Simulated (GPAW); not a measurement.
## CsPbF3 (Pm-3m): G0W0 with GPAW, start to end

Aim: the G0W0 gap of CsPbF3 (Pm-3m) on LDA, step by step.

Calculated with GPAW 26.7.0; LDA and many-body steps on it, plane waves.

## (1) The structure

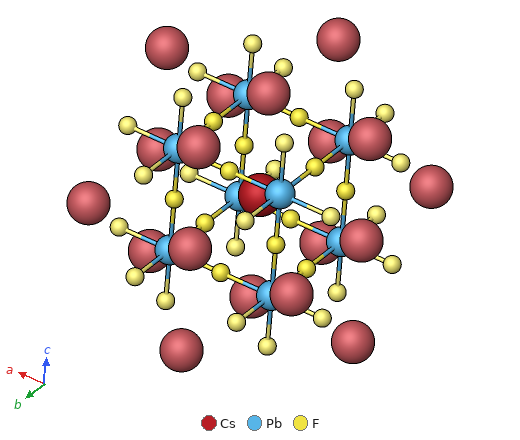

The starting structure, seen from a free direction (caesium red, lead blue, fluorine yellow). Some periodic images of atoms are drawn too.

The cell and positions come from the Crystallography Open Database and are kept as given unless a step says otherwise. Spin-orbit coupling is left out unless a step names it.

## (2) Ground state

This step: GPAW 26.7.0; DFT, LDA, plane waves, PAW.

The ground-state density comes first.

The input, run.py:

```python
import json
import numpy as np
from gpaw.mpi import world
from ase import Atoms
from gpaw import GPAW, PW, FermiDirac

atoms = Atoms(['Cs', 'Pb', 'F', 'F', 'F'],
    cell=[[4.7748000000, 0.0000000000, 0.0000000000],
      [0.0000000000, 4.7748000000, 0.0000000000],
      [0.0000000000, 0.0000000000, 4.7748000000]],
    scaled_positions=[[0.5000000000, 0.5000000000, 0.5000000000],
      [0.0000000000, 0.0000000000, 0.0000000000],
      [0.5000000000, 0.0000000000, 0.0000000000],
      [0.0000000000, 0.5000000000, 0.0000000000],
      [0.0000000000, 0.0000000000, 0.5000000000]],
    pbc=(True, True, True))
calc = GPAW(mode=PW(600),
    xc='LDA',
    kpts={'size': (6, 6, 6), 'gamma': True},
    occupations=FermiDirac(0.001),
    nbands=-8,
    convergence={'density': 1e-6, 'bands': -3},
    maxiter=100,
    txt='gs.txt')
atoms.calc = calc
res = {'energy': atoms.get_potential_energy()}
kpts = calc.get_ibz_k_points()
res['kpts'] = kpts
res['eigenvalues'] = [calc.get_eigenvalues(kpt=k) for k in range(len(kpts))]
res['n_electrons'] = calc.get_number_of_electrons()
calc.write('gs.gpw')

if world.rank == 0:
    with open('result.json', 'w') as f:
        json.dump(res, f, default=lambda x: x.tolist())
```

Launch:

```
mpirun -n 4 gpaw python run.py
```

Numbers of over 12 decimals in the logs are rounded to 6 here.

The log of the run:

```text
__  _  _
 | _ |_)|_||  |
 |__||  | ||/\| - 26.7.0

Input parameters:
  mode=PW(ecut=600.0),
  convergence={'density': 1e-06, 'bands': -3},
  kpts=MonkhorstPack(size=(6, 6, 6), gamma=True),
  maxiter=100,
  nbands=-8,
  occupations=Occupations(name='fermi-dirac', width=0.001, fixmagmom=False),
  xc=XC(name='LDA')
  [... matrices ...]
Diagonalizing LCAO Hamiltonian
Converting LCAO to pw mode
    .-----------.
   /|           |
  / |           |
 *  |           |
 |  |           |
 |  |    Cs     |
 F  .-----------.
 | F           /
 |/           /
 Pb----F-----*

Atoms  # Å, Bohr magnetons
|   | symbol |        x |        y |        z |    initial magnetic moments |
| 0 |     Cs | 2.387400 | 2.387400 | 2.387400 | ( 0.0000,  0.0000,  0.0000) |
| 1 |     Pb | 0.000000 | 0.000000 | 0.000000 | ( 0.0000,  0.0000,  0.0000) |
| 2 |      F | 2.387400 | 0.000000 | 0.000000 | ( 0.0000,  0.0000,  0.0000) |
| 3 |      F | 0.000000 | 2.387400 | 0.000000 | ( 0.0000,  0.0000,  0.0000) |
| 4 |      F | 0.000000 | 0.000000 | 2.387400 | ( 0.0000,  0.0000,  0.0000) |

Unit cell  # Å
| periodic |        x |        y |        z |  lengths |    angles |
|      yes | 4.774800 | 0.000000 | 0.000000 | 4.774800 | 90.000000 |
|      yes | 0.000000 | 4.774800 | 0.000000 | 4.774800 | 90.000000 |
|      yes | 0.000000 | 0.000000 | 4.774800 | 4.774800 | 90.000000 |

Number of symmetries: 48
Symmetry operations  # r_c * U_cc + t_c -> r_c
|    | kind |            matrix            |
|  0 |  E   |  1, 0, 0,  0, 1, 0,  0, 0, 1 |
|  1 |  σ   |  1, 0, 0,  0, 1, 0,  0, 0,-1 |
|  2 |  σ   |  1, 0, 0,  0, 0, 1,  0, 1, 0 |
|  3 |  C4  |  1, 0, 0,  0, 0, 1,  0,-1, 0 |
|  4 |  C4  |  1, 0, 0,  0, 0,-1,  0, 1, 0 |
|  5 |  σ   |  1, 0, 0,  0, 0,-1,  0,-1, 0 |
|  6 |  σ   |  1, 0, 0,  0,-1, 0,  0, 0, 1 |
|  7 |  C2  |  1, 0, 0,  0,-1, 0,  0, 0,-1 |
|  8 |  σ   |  0, 1, 0,  1, 0, 0,  0, 0, 1 |
|  9 |  C2  |  0, 1, 0,  1, 0, 0,  0, 0,-1 |
| 10 |  C3  |  0, 1, 0,  0, 0, 1,  1, 0, 0 |
| 11 |  S6  |  0, 1, 0,  0, 0, 1, -1, 0, 0 |
| 12 |  S6  |  0, 1, 0,  0, 0,-1,  1, 0, 0 |
| 13 |  C3  |  0, 1, 0,  0, 0,-1, -1, 0, 0 |
| 14 |  C4  |  0, 1, 0, -1, 0, 0,  0, 0, 1 |
| 15 |  S4  |  0, 1, 0, -1, 0, 0,  0, 0,-1 |
| 16 |  C3  |  0, 0, 1,  1, 0, 0,  0, 1, 0 |
| 17 |  S6  |  0, 0, 1,  1, 0, 0,  0,-1, 0 |
| 18 |  σ   |  0, 0, 1,  0, 1, 0,  1, 0, 0 |
| 19 |  C4  |  0, 0, 1,  0, 1, 0, -1, 0, 0 |
| 20 |  C2  |  0, 0, 1,  0,-1, 0,  1, 0, 0 |
| 21 |  S4  |  0, 0, 1,  0,-1, 0, -1, 0, 0 |
| 22 |  S6  |  0, 0, 1, -1, 0, 0,  0, 1, 0 |
| 23 |  C3  |  0, 0, 1, -1, 0, 0,  0,-1, 0 |
| 24 |  S6  |  0, 0,-1,  1, 0, 0,  0, 1, 0 |
| 25 |  C3  |  0, 0,-1,  1, 0, 0,  0,-1, 0 |
| 26 |  C4  |  0, 0,-1,  0, 1, 0,  1, 0, 0 |
| 27 |  σ   |  0, 0,-1,  0, 1, 0, -1, 0, 0 |
| 28 |  S4  |  0, 0,-1,  0,-1, 0,  1, 0, 0 |
| 29 |  C2  |  0, 0,-1,  0,-1, 0, -1, 0, 0 |
| 30 |  C3  |  0, 0,-1, -1, 0, 0,  0, 1, 0 |
| 31 |  S6  |  0, 0,-1, -1, 0, 0,  0,-1, 0 |
| 32 |  C4  |  0,-1, 0,  1, 0, 0,  0, 0, 1 |
| 33 |  S4  |  0,-1, 0,  1, 0, 0,  0, 0,-1 |
| 34 |  S6  |  0,-1, 0,  0, 0, 1,  1, 0, 0 |
| 35 |  C3  |  0,-1, 0,  0, 0, 1, -1, 0, 0 |
| 36 |  C3  |  0,-1, 0,  0, 0,-1,  1, 0, 0 |
| 37 |  S6  |  0,-1, 0,  0, 0,-1, -1, 0, 0 |
| 38 |  σ   |  0,-1, 0, -1, 0, 0,  0, 0, 1 |
| 39 |  C2  |  0,-1, 0, -1, 0, 0,  0, 0,-1 |
| 40 |  σ   | -1, 0, 0,  0, 1, 0,  0, 0, 1 |
| 41 |  C2  | -1, 0, 0,  0, 1, 0,  0, 0,-1 |
| 42 |  C2  | -1, 0, 0,  0, 0, 1,  0, 1, 0 |
| 43 |  S4  | -1, 0, 0,  0, 0, 1,  0,-1, 0 |
| 44 |  S4  | -1, 0, 0,  0, 0,-1,  0, 1, 0 |
| 45 |  C2  | -1, 0, 0,  0, 0,-1,  0,-1, 0 |
| 46 |  C2  | -1, 0, 0,  0,-1, 0,  0, 0, 1 |
| 47 |  i   | -1, 0, 0,  0,-1, 0,  0, 0,-1 |

BZ-sampling:
  Number of BZ points: 216
  Number of IBZ points: 20

  Monkhorst-Pack size: [6, 6, 6]
  Monkhorst-Pack shift: [0.083333, 0.083333, 0.083333]

K-points  # in reciprocal-cell coordinates
|     |                                coordinates |     weight |
|   0 | (  0.00000000,   0.00000000,   0.00000000) | 0.00462963 |
|   1 | (  0.16666667,   0.00000000,   0.00000000) | 0.02777778 |
|   2 | (  0.16666667,   0.16666667,   0.00000000) | 0.05555556 |
|   3 | (  0.16666667,   0.16666667,   0.16666667) | 0.03703704 |
|   4 | (  0.33333333,   0.00000000,   0.00000000) | 0.02777778 |
|   5 | (  0.33333333,   0.16666667,   0.00000000) | 0.11111111 |
|   6 | (  0.33333333,   0.16666667,   0.16666667) | 0.11111111 |
|   7 | (  0.33333333,   0.33333333,   0.00000000) | 0.05555556 |
|   8 | (  0.33333333,   0.33333333,   0.16666667) | 0.11111111 |
|   9 | (  0.33333333,   0.33333333,   0.33333333) | 0.03703704 |
| ... |                                            |            |
|  19 | (  0.50000000,   0.50000000,   0.50000000) | 0.00462963 |

Plane wave coefficients: 3695
Cutoff: 600.0 eV

Spin-components: 1 (collinear spins)
Bands:           30
Projectors:      26
Spin-degeneracy: 2
Datatype:        complex128

  Storage: CPU
  Wave functions: 35_472_000 bytes (8_868_000 per core)
  Projectors: 35_472_000 bytes (8_868_000 per core)
  [... matrices ...]
Parallelization:
  kpt:    4
  domain: 1
  band:   1

Density:
  Valence electrons: 44.0
  Components: 1
  Grid points: [27 27 27]
  Charge: 0.0  # |e|

Potential:
  Grid points: [27 27 27]

species:
  Cs:
    name:    Caesium
    Z:       55.0
    valence: 9
    core:    46
    charge:  0.0  # [|e|]
    compensation charges:
      type: gauss
      rc: 0.33  # [Å]
      lmax: 2
    cutoffs:
      filter: 2.06  # [Å]
      core: 2.51  # [Å]
    projectors
    | kind |    occ | energy [eV] | rcut [Å] |
    |   5s |  2.000 |     -26.872 |    1.164 |
    |   6s |  1.000 |      -2.224 |    1.164 |
    |   5p |  6.000 |     -13.611 |    1.058 |
    |    p |        |      13.601 |    1.058 |
    |    d |        |       0.000 |    1.058 |

    Using partial waves for Cs as LCAO basis

  Pb:
    name:    Lead
    Z:       82.0
    valence: 14
    core:    68
    charge:  0.0  # [|e|]
    compensation charges:
      type: gauss
      rc: 0.38  # [Å]
      lmax: 2
    cutoffs:
      filter: 2.36  # [Å]
      core: 2.43  # [Å]
    projectors
    | kind |    occ | energy [eV] | rcut [Å] |
    |   6s |  2.000 |     -12.249 |    1.259 |
    |   6p |  2.000 |      -3.713 |    1.275 |
    |   5d | 10.000 |     -21.326 |    1.217 |
    |    s |        |      14.962 |    1.259 |
    |    p |        |      23.498 |    1.275 |
    |    d |        |       5.885 |    1.217 |

    Using partial waves for Pb as LCAO basis

  F:
    name:    Fluorine
    Z:       9.0
    valence: 7
    core:    2
    charge:  0.0  # [|e|]
    compensation charges:
      type: gauss
      rc: 0.20  # [Å]
      lmax: 2
    cutoffs:
      filter: 1.14  # [Å]
      core: 0.74  # [Å]
    projectors
    | kind |    occ | energy [eV] | rcut [Å] |
    |   2s |  2.000 |     -29.647 |    0.635 |
    |   2p |  5.000 |     -11.293 |    0.635 |
    |    s |        |      -2.435 |    0.635 |
    |    p |        |      15.918 |    0.635 |
    |    d |        |       0.000 |    0.635 |

    Using partial waves for F as LCAO basis

Reference energy: -786702.075273  # eV

eigensolver:
  PPCG
  Converge bands: -3
  niter=2

density mixing:
  MSR1-Mixer
  Pratt-step length: 0.05
  Maximum mixing coefficient: 0.75
  Old densities: 10
  SVD Regularization: 0.005
  Good broyden scale: 1.0
  Trust region scale: 1.0
  Backstep threshold: 4.0
  History deletion threshold: 6.0
  Fourier metric: weight=20.0, sigma=0.015

occupation numbers:
  Fermi-Dirac:
    width: 0.0010  # eV

poisson solver:
  ecut: 4800.0  # eV

xc functional:
  name: None

Initialization done in: 1.121 s

convergence criteria:
- Maximum integral of absolute [dens]ity change: 1e-06 electrons / valence electron
- Maximum [total energy] change in last 3 cyles: 0.0005 eV / valence electron
- Maximum integral of absolute [eigenst]ate change: 4e-08 eV^2 / valence electron
maximum number of iterations: 100

SCF iterations
|iter     |     time |      energy | eigst |  dens |
|iter:   1|  |  -26.711089 | +1.01 |       |
|iter:   2|  |  -26.207970 | +0.24 | -1.15 |
|iter:   3|  |  -24.800513 | -0.35 | -1.21 |
|iter:   4|  |  -24.758838 | -1.88 | -1.60 |
|iter:   5|  |  -24.744982 | -2.77 | -1.87 |
|iter:   6|  |  -24.745018c| -4.03 | -2.76 |
|iter:   7|  |  -24.745040c| -4.90 | -3.22 |
|iter:   8|  |  -24.745040c| -5.77 | -3.98 |
|iter:   9|  |  -24.745040c| -6.34 | -4.98 |
|iter:  10|  |  -24.745040c| -7.10 | -5.41 |
|iter:  11|  |  -24.745040c| -7.44c| -6.28c|

Converged in 11 steps
SCF loop duration: 8.394 s (0.763 s/step)
Energy contributions relative to reference atoms: (reference = -786702.075273)
  [... matrices ...]
Energy contributions:
  Kinetic:          35.124230
  Coulomb:         -35.354456
  Zero:              0.405508
  External:          0.000000
  Xc:              -24.920322
  Entropy:          -0.000000
  Spinorbit:         0.000000
  ----------------------------
  Free energy:     -24.745040
  Extrapolated:    -24.745040

dipole moment: (-48.727408, -48.727408, -48.727408)  # |e|*Ang

Fermi level: 4.801
Eigenvalues  # (at kpt = [0.000, 0.000, 0.000])
| band index |      eig [eV] | occ [0-2] |
|          0 |       -18.485 |     2.000 |
|        ... |               |           |
|         14 |        -1.545 |     2.000 |
|         15 |        -1.545 |     2.000 |
|         16 |         0.104 |     2.000 |
|         17 |         0.104 |     2.000 |
|         18 |         0.104 |     2.000 |
|         19 |         0.255 |     2.000 |
|         20 |         0.255 |     2.000 |
|         21 |         0.255 |     2.000 |
|         22 |         8.176 |     0.000 |
|         23 |         8.387 |     0.000 |
|         24 |         8.387 |     0.000 |
|         25 |        10.216 |     0.000 |
|         26 |        10.216 |     0.000 |
|         27 |        10.216 |     0.000 |
|         28 |        10.671 |     0.000 |
|         29 |        10.671 |     0.000 |

Gap: 2.393 eV
Transition (v -> c):
  (s=0, k=19, n=21, [0.50, 0.50, 0.50]) -> (s=0, k=19, n=22, [0.50, 0.50, 0.50])
No difference between direct/indirect transitions
# Writing to gs.gpw (mode='')
  [... matrices ...]
```

The job ended after 11 s (4 MPI ranks of Arm Neoverse V2, shared host; peak memory 0.78 GiB; 44 s of CPU time).

Numbers from this step:

- total energy: -24.75 eV
- gap: 2.393 eV
- k of the valence top: 0.5, 0.5, 0.5
- k of the conduction bottom: 0.5, 0.5, 0.5
- least direct gap: 2.393 eV

The gap is direct, at (0.500, 0.500, 0.500).

## (3) Empty states on the mesh, 2×2×2 mesh, 139 bands

The sums over transitions need many empty states on a uniform mesh; this step solves for them.

The input, run.py:

```python
import json
import numpy as np
from gpaw.mpi import world
from gpaw import GPAW

calc = GPAW('gs.gpw').fixed_density(kpts={'size': (2, 2, 2), 'gamma': True},
    nbands=162,
    convergence={'bands': 139},
    txt='nscf.txt')
calc.write('full.gpw', mode='all')
res = {}
kpts = calc.get_ibz_k_points()
res['kpts'] = kpts
res['eigenvalues'] = [calc.get_eigenvalues(kpt=k) for k in range(len(kpts))]
res['n_electrons'] = calc.get_number_of_electrons()

if world.rank == 0:
    with open('result.json', 'w') as f:
        json.dump(res, f, default=lambda x: x.tolist())
```

Launch:

```
mpirun -n 4 gpaw python run.py
```

The log of the run:

```text
Diagonalizing LCAO Hamiltonian
Converting LCAO to pw mode
convergence criteria:
- Maximum integral of absolute [eigenst]ate change: 4e-08 eV^2 / valence electron
maximum number of iterations: 100

SCF iterations
|iter     |     time |      energy | eigst |  dens |
|iter:   1|  |             | +4.09 |       |
|iter:   2|  |             | +2.87 |       |
|iter:   3|  |             | +1.81 |       |
[...]
|iter:  15|  |             | -6.99 |       |
|iter:  16|  |             | -7.34 |       |
|iter:  17|  |             | -7.71c|       |
SCF steps: 17
  __  _  _
 | _ |_)|_||  |
 |__||  | ||/\| - 26.7.0

Input parameters:
  mode=PW(ecut=600.0),
  convergence={'bands': 139},
  gpts=array([27, 27, 27]),
  kpts=MonkhorstPack(size=(2, 2, 2), gamma=True),
  maxiter=100,
  nbands=162,
  occupations=Occupations(name='fermi-dirac', width=0.001, fixmagmom=False),
  parallel={},
  xc=XC(name='LDA')
# Writing to full.gpw (mode='all')
  [... matrices ...]

timing:  # [seconds]
  Total: 0.030  # ━━━━━━━━━━━━━━━━━━━━━━━━━━━━━━━━━━━━━━━━━━━━━━━━━━━━━━━━━━━
```

The job ended after 20 s (4 MPI ranks; peak memory 0.92 GiB).

Numbers from this step:

- gap: 2.393 eV
- k of the valence top: 0.5, 0.5, 0.5
- k of the conduction bottom: 0.5, 0.5, 0.5
- least direct gap: 2.393 eV
- k points computed: 4
- lowest point of the top converged band, above the valence top: 53.4217 eV

On this mesh the gap is 2.393 eV.

## (4) Screening and self-energy, 2×2×2 mesh, 129 bands, screening to 65 eV

G0W0 replaces the xc potential by the self-energy, built once from these orbitals. Only a window of levels is corrected, while the sums run over the empty bands that the input names.

This step: G0W0 on LDA, plane waves, PAW.

The input, run.py:

```python
import json
import numpy as np
from gpaw.mpi import world
from gpaw.response.g0w0 import G0W0

gw = G0W0('full.gpw',
    filename='gw',
    kpts=[0, 3],
    bands=(20, 24),
    ecut=65,
    nbands=129,
    integrate_gamma='WS',
    ppa=True)
gw.calculate()
res = {mode: {k: v for k, v in r.items() if k != 'sigma_eskwn'}
       for mode, r in gw.all_results.items()}

if world.rank == 0:
    with open('result.json', 'w') as f:
        json.dump(res, f, default=lambda x: x.tolist())
```

Launch:

```
mpirun -n 4 gpaw python run.py
```

The log of the run:

```text
Using integrator: PointIntegrator
FrequencyGridDescriptor(from 0.000+0.000j to 0.000+27.211j eV, 2 points)
Nonperiodic BCs:  [False False False]
Using integrator: PointIntegrator
FrequencyGridDescriptor(from 0.000+0.000j to 0.000+27.211j eV, 2 points)
Nonperiodic BCs:  [False False False]
  ___  _ _ _
 |   || | | |
 | | || | | |
 |__ ||_____|
 |___|

BZ k-points: Symmetries present (total): 48

  [... matrices ...]
8 k-points: 2 x 2 x 2 Monkhorst-Pack grid + [1/4,1/4,1/4]
4 k-points in the irreducible part of the Brillouin zone
       k-points in crystal coordinates                weights
   0:     0.00000000    0.00000000    0.00000000          1/8
   1:     0.50000000    0.00000000    0.00000000          3/8
   2:     0.50000000    0.50000000    0.00000000          3/8
   3:     0.50000000    0.50000000    0.50000000          1/8

Distributing spins, k-points and bands (1 x 2 x 4) over 4 processes
Number of blocks: 1

Quasi particle states:
k-points (IBZ indices): [0, 3]
Band range: (20, 24)
  [... matrices ...]
Computational parameters:
Plane wave cut-off: 65 eV
Number of bands: 129
Coulomb cutoff: None
Broadening: 0.1 eV

fxc modes: GW
Kernel: RPA
Using Godby-Needs plasmon-pole approximation:
  Fitting energy: i*E0, E0 = 1.000 Hartree
Summing all q:

Calculating screened Coulomb potential
No Coulomb truncation
FrequencyGridDescriptor(from 0.000+0.000j to 0.000+27.211j eV, 2 points)
Removing empty qpoint cache files...

Calculating chi0 body with:
    Ground state adapter containing:
    Number of spins: 1
    Number of kpoints: 8
    Number of irreducible kpoints: 4
    Number of completely occupied states: 22
    Number of partially occupied states: 22
    Occupied states memory: 6.607452 M / cpu

    Linear response parametrization:
    q_c: [0.0, 0.0, 0.0]
    Number of frequency points: 2
    Planewave cutoff: 65.0
    Number of bands: 129
    Number of planewaves: 123
    Broadening (eta): 1e-06
    comm.size: 4
    kncomm.size: 4
    blockcomm.size: 1

    Memory estimate of potentially large arrays:
        chi0_wGG: 0.461700 M / cpu
Integrating chi0 body.

Symmetries of q_c:
    Direct symmetries (Uq -> q): 48
    Indirect symmetries (TUq -> q): 0
In total 48 allowed symmetries.

  [... matrices ...]
4 groups of equivalent kpoints. 50.0% reduction.

Integral kind: response function
Integrating chi0 head and wings.

Symmetries of q_c:
    Direct symmetries (Uq -> q): 48
    Indirect symmetries (TUq -> q): 0
In total 48 allowed symmetries.

  [... matrices ...]
4 groups of equivalent kpoints. 50.0% reduction.

Integral kind: response function wings

Calculating chi0 body with:
    Ground state adapter containing:
    Number of spins: 1
    Number of kpoints: 8
    Number of irreducible kpoints: 4
    Number of completely occupied states: 22
    Number of partially occupied states: 22
    Occupied states memory: 6.607452 M / cpu

[... the further q-points ...]

Results:
f:      Occupation numbers
eps:     KS-eigenvalues [eV]
vxc:     KS vxc [eV]
exx:     Exact exchange [eV]
sigma:   Self-energies [eV]
dsigma:  Self-energy derivatives
Z:       Renormalization factors
qp:      QP-energies [eV]

k-point 0 (0): (0.000, 0.000, 0.000)                GW
band       f     eps     vxc     exx   sigma  dsigma       Z      qp
                                                                   GW
  20   1.000   0.255 -22.963 -30.298   5.780  -0.308   0.765  -0.935
  21   1.000   0.255 -22.963 -30.298   5.780  -0.308   0.765  -0.934
  22   0.000   8.176  -9.773  -4.852  -3.511  -0.166   0.858   9.385
  23   0.000   8.387  -8.750  -4.052  -3.367  -0.165   0.858   9.529

k-point 1 (3): (0.500, 0.500, 0.500)                GW
band       f     eps     vxc     exx   sigma  dsigma       Z      qp
                                                                   GW
  20   1.000   0.419 -23.268 -30.767   5.893  -0.315   0.761  -0.802
  21   1.000   4.044 -24.256 -27.890   3.291  -0.249   0.801   3.769
  22   0.000   6.437 -11.834  -7.075  -3.164  -0.177   0.849   7.791
  23   0.000   6.437 -11.834  -7.075  -3.164  -0.177   0.849   7.791
```

It took 11 s on 4 MPI ranks; peak memory 1.4 GiB.

This step gave:

```yaml
g0w0_gap_on_the_points_computed: 4.022 eV
least_direct_g0w0_gap_on_the_computed_points: 4.022 eV
z_at_the_valence_top: 0.8006
z_at_the_conduction_bottom: 0.8493
starting_gap_on_the_mesh: 2.393 eV
k_of_the_valence_top: 0.5, 0.5, 0.5
k_of_the_conduction_bottom: 0.5, 0.5, 0.5
```

The gap on the mesh goes from 2.39 eV to 4.02 eV, a correction of +1.63 eV.

Limits: finite bands, cutoff and mesh; no spin-orbit coupling; coarse k mesh. v1 is the top filled band, c1 the lowest empty one. Levels before and after the correction, in eV, zero at the valence-band top of each column:

```csv
,conduction bottom,valence top
Kohn-Sham,2.39,0.00
G0W0,4.02,0.00
```

```csv
,level,energy (eV)
Kohn-Sham,(0.5 0.5 0.5) v2,-3.624
Kohn-Sham,(0.5 0.5 0.5) v1,0.000
Kohn-Sham,(0.5 0.5 0.5) c1-c2,2.393
G0W0,(0.5 0.5 0.5) v2,-4.571
G0W0,(0.5 0.5 0.5) v1,0.000
G0W0,(0.5 0.5 0.5) c1-c2,4.022
```

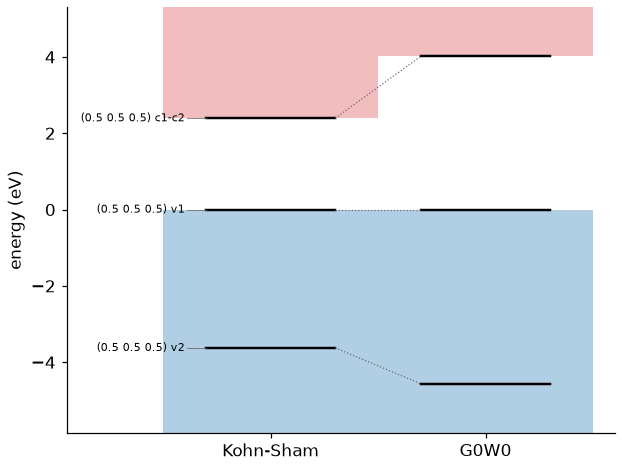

Levels before and after the correction. Shaded: valence and conduction bands.

## (5) Where the time went

Times are wall times on 4 MPI ranks of Arm Neoverse V2, shared host, good to a factor of about two.

```csv
step,time,share,memory (GiB)
ground state,11 s,26 %,0.78
empty states on the mesh,20 s,47 %,0.92
screening and self-energy,11 s,26 %,1.4
```

## (6) What came out

| Item | Value |
| --- | --- |
| LDA gap | 2.39 eV, direct |
| G0W0 gap on the mesh | 4.02 eV |
| GW settings | 2×2×2 mesh, 129 bands, screening to 65 eV, Godby-Needs plasmon pole |
| known limits | not at the basis limit; no spin-orbit coupling; coarse k mesh |

G0W0 moves the gap on the mesh from 2.39 eV to 4.02 eV (+1.63 eV), with Z of 0.80 and 0.85 at the edges. Only 2 of the mesh's irreducible points were corrected, so a valley elsewhere could overtake. The dearest step here is «empty states on the mesh». Bands and cutoff are finite, so the gap is not at the basis limit. The miss can reach some tenths of an eV and take either sign; the mesh is an error of its own. These stock PAW sets were not made for GW. In the G0W0 run levels were corrected at 2 k points alone, so a gap called «on the mesh» is the least over those, and an edge elsewhere would be missed. The 2×2×2 mesh is coarse for this cell, which bears on the long-range parts of exchange and screening. Where an edge is built on 6p states of lead, bismuth or thallium, scalar-relativistic gaps usually stand too wide, by a few tenths to over one eV. This is the ideal cubic cell; many perovskites, halides above all, are cubic only on average, and local tilts or off-centring can widen the gap. The many-body steps are scalar-relativistic: spin-orbit coupling is not in them.

[Paths, hosts, dates, memory and timing lines, banners, echoed tables and standing remarks are left out of the program output.]

[Logs are printed without paths, hosts, clocks, repeated set-up lines and the standing remarks that a program may print on its own settings, such as how far it seeks lower states.]

[Runs of the session that timed out or met a known fault of the program may be left out.]

[Hosts, paths, dates, database ids (printed as entryN), source tags and the programs' standing remarks are cut or masked in the printed files.]
